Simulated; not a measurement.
# Ionisation energy and size from Rb⁺ to Pd⁺

How do ionisation energy and radius run along this set of elements? Each needs two runs, the species and its ion; the difference of their energies is the Δ-SCF value.

Method: scalar-relativistic Kohn-Sham, PBE, spin-polarised, spherical densities, point nucleus; open shells are filled with parallel spins first. Code: a radial shooting solver on a logarithmic mesh, Libxc functionals.

### Step 1. The atom as given

```
species : Rb⁺, Sr⁺, Zr⁺, Nb⁺, Mo⁺, Tc⁺, Ru⁺, Rh⁺, Pd⁺
runs    : 18, each species and its next ion
```

### Step 2. Rb⁺, [Kr]

Settings of this run:

```text
Z 37
configuration [Kr]
relativity scalar-relativistic
functional pbe,pbe
spin polarised
nucleus point
c 137.035999084
```

### Step 3. Rb²⁺, [Ar] 3d10 4s2 4p5

Settings of this run:

```text
Z 37
configuration [Ar] 3d10 4s2 4p5
relativity scalar-relativistic
functional pbe,pbe
spin polarised
nucleus point
c 137.035999084
```

### Step 4. Sr⁺, [Kr] 5s1

Settings of this run:

```text
Z 38
configuration [Kr] 5s1
relativity scalar-relativistic
functional pbe,pbe
spin polarised
nucleus point
c 137.035999084
```

### Step 5. Sr²⁺, [Kr]

Settings of this run:

```text
Z 38
configuration [Kr]
relativity scalar-relativistic
functional pbe,pbe
spin polarised
nucleus point
c 137.035999084
```

### Step 6. Zr⁺, [Kr] 4d2 5s1

Settings of this run:

```text
Z 40
configuration [Kr] 4d2 5s1
relativity scalar-relativistic
functional pbe,pbe
spin polarised
nucleus point
c 137.035999084
```

### Step 7. Zr²⁺, [Kr] 4d2

Settings of this run:

```text
Z 40
configuration [Kr] 4d2
relativity scalar-relativistic
functional pbe,pbe
spin polarised
nucleus point
c 137.035999084
```

### Step 8. Nb⁺, [Kr] 4d4

Settings of this run:

```text
Z 41
configuration [Kr] 4d4
relativity scalar-relativistic
functional pbe,pbe
spin polarised
nucleus point
c 137.035999084
```

### Step 9. Nb²⁺, [Kr] 4d3

Settings of this run:

```text
Z 41
configuration [Kr] 4d3
relativity scalar-relativistic
functional pbe,pbe
spin polarised
nucleus point
c 137.035999084
```

### Step 10. Mo⁺, [Kr] 4d5

Settings of this run:

```text
Z 42
configuration [Kr] 4d5
relativity scalar-relativistic
functional pbe,pbe
spin polarised
nucleus point
c 137.035999084
```

### Step 11. Mo²⁺, [Kr] 4d4

Settings of this run:

```text
Z 42
configuration [Kr] 4d4
relativity scalar-relativistic
functional pbe,pbe
spin polarised
nucleus point
c 137.035999084
```

### Step 12. Tc⁺, [Kr] 4d5 5s1

Settings of this run:

```text
Z 43
configuration [Kr] 4d5 5s1
relativity scalar-relativistic
functional pbe,pbe
spin polarised
nucleus point
c 137.035999084
```

### Step 13. Tc²⁺, [Kr] 4d5

Settings of this run:

```text
Z 43
configuration [Kr] 4d5
relativity scalar-relativistic
functional pbe,pbe
spin polarised
nucleus point
c 137.035999084
```

### Step 14. Ru⁺, [Kr] 4d7

Settings of this run:

```text
Z 44
configuration [Kr] 4d7
relativity scalar-relativistic
functional pbe,pbe
spin polarised
nucleus point
c 137.035999084
```

### Step 15. Ru²⁺, [Kr] 4d6

Settings of this run:

```text
Z 44
configuration [Kr] 4d6
relativity scalar-relativistic
functional pbe,pbe
spin polarised
nucleus point
c 137.035999084
```

### Step 16. Rh⁺, [Kr] 4d8

Settings of this run:

```text
Z 45
configuration [Kr] 4d8
relativity scalar-relativistic
functional pbe,pbe
spin polarised
nucleus point
c 137.035999084
```

### Step 17. Rh²⁺, [Kr] 4d7

Settings of this run:

```text
Z 45
configuration [Kr] 4d7
relativity scalar-relativistic
functional pbe,pbe
spin polarised
nucleus point
c 137.035999084
```

### Step 18. Pd⁺, [Kr] 4d9

Settings of this run:

```text
Z 46
configuration [Kr] 4d9
relativity scalar-relativistic
functional pbe,pbe
spin polarised
nucleus point
c 137.035999084
```

### Step 19. Pd²⁺, [Kr] 4d8

Settings of this run:

```text
Z 46
configuration [Kr] 4d8
relativity scalar-relativistic
functional pbe,pbe
spin polarised
nucleus point
c 137.035999084
```

Before running it: what results should come out? Wanted: for each run, species; configuration; Δ-SCF; NIST; −ε(HOMO); its level; widest level; its <r>.

**Answer**, as computed:

| species | configuration | Δ-SCF (eV) | NIST (eV) | −ε(HOMO) (eV) | its level | widest level | its <r> (bohr) |
| --- | --- | --- | --- | --- | --- | --- | --- |
| Rb⁺ | [Kr] | 27.360 | 27.290 (exp.) | 21.651 | 4p | 4p | 1.71 |
| Sr⁺ | [Kr] 5s1 | 11.193 | 11.030 (exp.) | 8.677 | 5s | 5s | 3.87 |
| Zr⁺ | [Kr] 4d2 5s1 | 13.461 | 13.130 (exp.) | 10.535 | 5s | 5s | 3.37 |
| Nb⁺ | [Kr] 4d4 | 14.922 | 14.320 (semi-emp.) | 10.150 | 4d | 4d | 2.03 |
| Mo⁺ | [Kr] 4d5 | 16.538 | 16.2 (semi-emp.) | 11.424 | 4d | 4d | 1.87 |
| Tc⁺ | [Kr] 4d5 5s1 | 15.600 | 15.260 (semi-emp.) | 12.157 | 5s | 5s | 2.97 |
| Ru⁺ | [Kr] 4d7 | 16.717 | 16.8 (semi-emp.) | 11.383 | 4d | 4d | 1.67 |
| Rh⁺ | [Kr] 4d8 | 18.521 | 18.080 (semi-emp.) | 12.852 | 4d | 4d | 1.56 |
| Pd⁺ | [Kr] 4d9 | 20.252 | 19.4 (semi-emp.) | 14.265 | 4d | 4d | 1.47 |

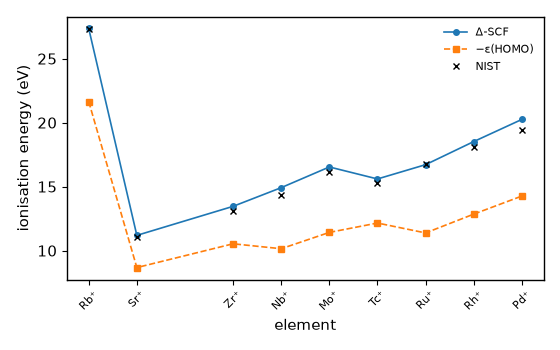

Computed and tabulated ionisation energies along the set.

Reference values: NIST Atomic Spectra Database (exp. measured, semi-emp. semi-empirical, theory a theoretical value adopted there). By these runs, which need not match the measured order, Rb⁺ holds its electron most tightly (27.360 eV) and Sr⁺ least (11.193 eV); the widest outer orbital is the 5s of Sr⁺. The Δ-SCF values miss the measured or semi-empirical entries by +2.2 % in the signed mean; the largest miss is +4.2 % (Pd⁺). Elements between those listed are not part of this session, or gave no valid solution. Open shells are spherical and high-spin; term and fine-structure splittings are not resolved.

**Sources of the measured values.**

From NIST Atomic Spectra Database: ionisation energy of Rb⁺ 27.2895 eV; ionisation energy of Sr⁺ 11.0303 eV; ionisation energy of Zr⁺ 13.13 eV.

Run times: 18 timed runs behind this took 0.18 to 0.22 s of wall time each (median 0.21 s), on one thread (processor not recorded).
